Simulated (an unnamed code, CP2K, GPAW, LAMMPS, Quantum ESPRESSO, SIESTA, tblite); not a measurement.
**Forces in free surface of aqueous Ca2+ and SO4 2-, 6.5 mol of salt per kg of water at 360 K (189 atoms), program by program**

One geometry of free surface of aqueous Ca2+ and SO4 2-, 6.5 mol of salt per kg of water at 360 K (189 atoms) is solved by several programs and methods. How far do their forces lie from a plane-wave PBE run?

Results are calculated, not measured.

**1. The cell**

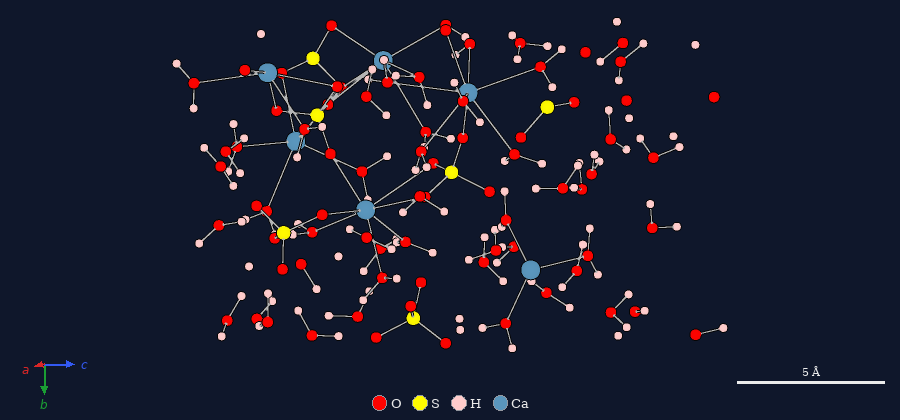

The cell (oxygen red, sulfur yellow, hydrogen pink, calcium blue). Bonds to atoms that aren't drawn are left out. Some periodic images of atoms are drawn too.

The cell holds 189 atoms (75 O, 6 S, 102 H and 6 Ca), with edges of 10.67, 10.67 and 25.71 Å. Recipe: 51 H2O, 6 Ca2+, 6 SO4 2- placed at random, at 1.85 g/cm³, as a film with 12 Å of vacuum; overlaps pushed apart, then 10 ps at 400 K with divalent ions of Li, Roberts, Chakravorty and Merz (J. Chem. Theory Comput. 9, 2733 (2013)); MMFF94 bonds, angles, torsions, charges and radii (Halgren, J. Comput. Chem. 17, 490 (1996)) in harmonic and 12-6 forms; SPC/E water (Berendsen, Grigera and Straatsma, J. Phys. Chem. 91, 6269 (1987)); charges of ions scaled by 0.85. Snapshot after 20 ps at 360 K and fixed volume.

**2. The reference input**

Quantum ESPRESSO 7.5: Kohn-Sham DFT, PBE, SSSP efficiency 1.3.0 pseudopotentials, plane waves. Its input, pw.in:

```
&control
  calculation = 'scf'
  pseudo_dir = './pseudo'
  outdir = './tmp'
  disk_io = 'none'
  tprnfor = .true.
/
&system
  ibrav = 0
  nat = 189
  ntyp = 4
  ecutwfc = 60
  ecutrho = 480
  nosym = .true.
  occupations = 'smearing'
  smearing = 'fd'
  degauss = 0.003675
/
&electrons
  conv_thr = 9.5e-07
  electron_maxstep = 100
  mixing_beta = 0.4
  mixing_mode = 'local-TF'
  diagonalization = 'david'
/
ATOMIC_SPECIES
O 15.999 O.upf
S 32.060 S.upf
H 1.008 H.upf
Ca 40.078 Ca.upf
CELL_PARAMETERS angstrom
10.66860 0.00000 0.00000
0.00000 10.66860 0.00000
0.00000 0.00000 25.70910
ATOMIC_POSITIONS crystal
O 0.79906 0.98003 0.43675
S 0.81117 0.91651 0.48782
O 0.77516 0.99744 0.52861
O 0.73518 0.80646 0.49216
[... 183 atom lines left out ...]
Ca 0.15832 0.13058 0.39630
Ca 0.68676 0.20125 0.55172
K_POINTS gamma
```

```console
$ OMP_NUM_THREADS=1 mpirun -np 4 pw.x -in pw.in > output.txt
```

Wall time 24 min (4 MPI ranks of Arm Neoverse V1, shared host); peak memory 11 GiB; 1.6 h of CPU time.

It converged with an r.m.s. force component of 0.98 eV/Å.

Its highest filled and lowest empty levels lie 4.00 eV apart on its k-points.

**3. What was run beside it**

- CP2K 2026.2: Gaussian basis with GTH pseudopotentials and a plane-wave density; labels give functional, basis (MOLOPT sets; SR short-range, UZH the newer set with its own potentials), grid cutoff/relative cutoff and solver (OT: orbital transformation; TRS4, TC2, SIGN: linear-scaling purification with its sparsity filter), or its built-in tight binding.
- GPAW 26.7.0: PAW with atomic orbitals (LCAO), plane waves or a real-space grid of spacing h.
- SIESTA 5.4.2: numerical atomic orbitals, whose automatically made sets are far from complete, with PseudoDojo norm-conserving potentials that we converted to its format (checked against plane waves on the same files for H, C, O, Si, Ge and Ca alone); labels give functional, basis size, energy shift and mesh cutoff.
- tblite 0.8.0: extended tight binding, driven from Python.

All use the same cell and atoms, and the electronic-structure runs the same k-mesh.

**4. All runs compared**

Differences are against the reference: forces as r.m.s. over components, share as that over the reference's r.m.s. force, slope as the fitted ratio of a run's forces to the reference's.

```
                                                                     run  Δ force, r.m.s. (meV/Å)  share (%)  slope  Δ gap (eV)  cores  CPU time  memory (GiB)
                                                               reference                        -          -      -           -      4     1.6 h            11
                            CP2K PBE, DZVP-MOLOPT-SR, 600/50 Ry, OT DIIS                     98.7       10.1  1.066        1.02      4         -             -
                    CP2K PBE, SZV-MOLOPT-SR, 600/50 Ry, OT DIIS (coarse)                     3127        320  2.473       0.467      2         -             -
CP2K PBE, SZV-MOLOPT-SR, 600/50 Ry, TC2 filter 1e-05, SCF 1e-06 (coarse)                     3130        321  2.476           -      2         -             -
CP2K PBE, SZV-MOLOPT-SR, 600/50 Ry, TC2 filter 1e-06, SCF 1e-06 (coarse)                     3130        321  2.476           -      2         -             -
CP2K PBE, SZV-MOLOPT-SR, 600/50 Ry, TC2 filter 1e-07, SCF 1e-07 (coarse)                     3127        321  2.473           -      2         -             -
                                  CP2K PBE, TZVP-UZH, 600/50 Ry, OT DIIS                      131       13.4  1.041       0.353      2         -             -
                                            GPAW PBE, LCAO dzp, h 0.18 Å                      532       54.5  1.175       0.253      4         -             -
                               GPAW PBE, LCAO sz(dzp), h 0.18 Å (coarse)                     3798        389  2.276      0.0859      1         -             -
                                           GPAW RPBE, LCAO dzp, h 0.18 Å                      532       54.5  1.226       0.289      4         -             -
                     SIESTA PBE, DZ, shift 0.01 Ry, mesh 500 Ry (coarse)                     2179        223  2.252      0.0399      2         -             -
                    SIESTA PBE, DZP, shift 0.01 Ry, mesh 100 Ry (coarse)                      263       26.9  1.069       0.433      2         -             -
                             SIESTA PBE, DZP, shift 0.01 Ry, mesh 500 Ry                      256       26.3  1.066       0.432      4         -             -
                     SIESTA PBE, SZ, shift 0.02 Ry, mesh 500 Ry (coarse)                     3798        389  2.336      -0.496      1         -             -
          SIESTA vdW-DF, PBE potentials, DZP, shift 0.01 Ry, mesh 500 Ry                      256       26.3  1.121       0.459      4         -             -
                                                         tblite GFN1-xTB                      339       34.7  0.967           -      1         -             -
```

Rows marked coarse were listed beforehand as settings not expected to be converged; some can still land near the reference.

Runs without a result: CP2K GFN1-xTB, OT DIIS (not converged).

CPU time is summed over cores on shared hosts, so it is rough.

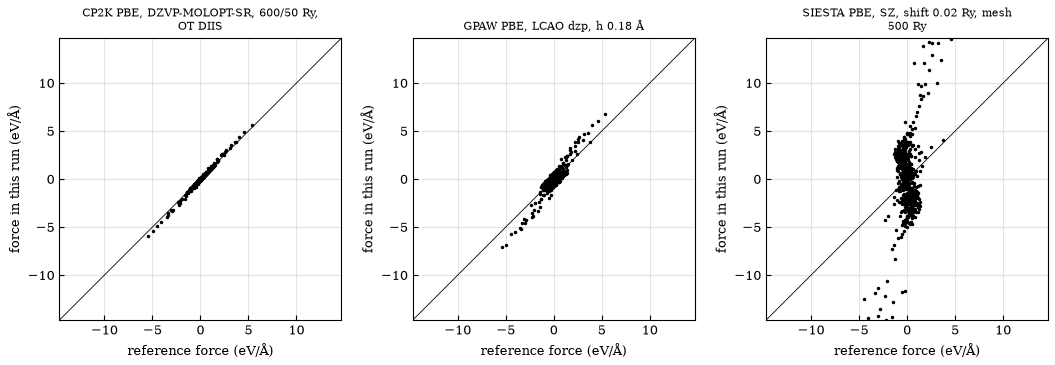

Force components against those of the reference; the line marks equality. Points beyond the frame are left out.

**5. Findings**

Forces lie from 10 % (CP2K PBE, DZVP-MOLOPT-SR, 600/50 Ry, OT DIIS) to 389 % (SIESTA PBE, SZ, shift 0.02 Ry, mesh 500 Ry, coarse) of the reference's r.m.s. force of 0.98 eV/Å away from it. The PBE runs in local orbitals, coarse settings apart, differ by 10 % (CP2K PBE, DZVP-MOLOPT-SR, 600/50 Ry, OT DIIS) to 55 % (GPAW PBE, LCAO dzp, h 0.18 Å); basis, grid and potentials can all enter. Tight binding differs by 35 % (tblite GFN1-xTB); it is another model, with fitted parameters of its own, and the xTB methods hold dispersion. Rows with another functional or a dispersion term differ by 26 % (SIESTA vdW-DF, PBE potentials, DZP, shift 0.01 Ry, mesh 500 Ry) to 55 % (GPAW RPBE, LCAO dzp, h 0.18 Å), which mixes the change of model with differences of basis and potentials, some of them made for another functional.

Runs with settings chosen to be coarse differ by 27 % (SIESTA PBE, DZP, shift 0.01 Ry, mesh 100 Ry) to 389 % (SIESTA PBE, SZ, shift 0.02 Ry, mesh 500 Ry), their programs' other errors included. From SIESTA PBE, DZP, shift 0.01 Ry, mesh 100 Ry to the finer SIESTA PBE, DZP, shift 0.01 Ry, mesh 500 Ry the share goes from 26.9 to 26.3 %, so the grid isn't what parts these runs from the reference. Gaps at PBE, coarse settings apart, lie +0.25 to +1.02 eV from the reference's.

Caveats: Periodic xTB results under one method name differ between programs and library versions. With short bonds to hydrogen, sets of potentials differ among themselves by several per cent in forces even at converged cutoffs, so the reference isn't exact here either. The network of contacts between molecules at the start is that of the classical potential that made the cell, and needn't be the one that DFT or experiment would give. The concentration wasn't checked against solubility and may exceed it. The reference's PBE has no dispersion term, which matters for the binding between molecules or layers. The electronic-structure runs sample only Γ, in a cell whose shortest periodic width is 11 Å. The slab repeats along its normal with no dipole correction. Where levels are smeared, the DFT runs use Fermi–Dirac occupations at 580 K (0.05 eV), and energies are free energies. The reference's cutoffs and mesh weren't converged further here.

[Logs are printed without paths, hosts, clocks, repeated set-up lines and the standing remarks that a program may print on its own settings, such as how far it seeks lower states.]

[Hosts, paths, dates, database ids (printed as entryN), source tags and the programs' standing remarks are cut or masked in the printed files.]

[Cells were taken only where this reference lay near another plane-wave run.]

[The MMFF94 radii named for the starting cell were scaled by 0.96; in molecules described by MMFF94, hydrogen bound to N, O or S took a small fixed 12-6 site in their place.]
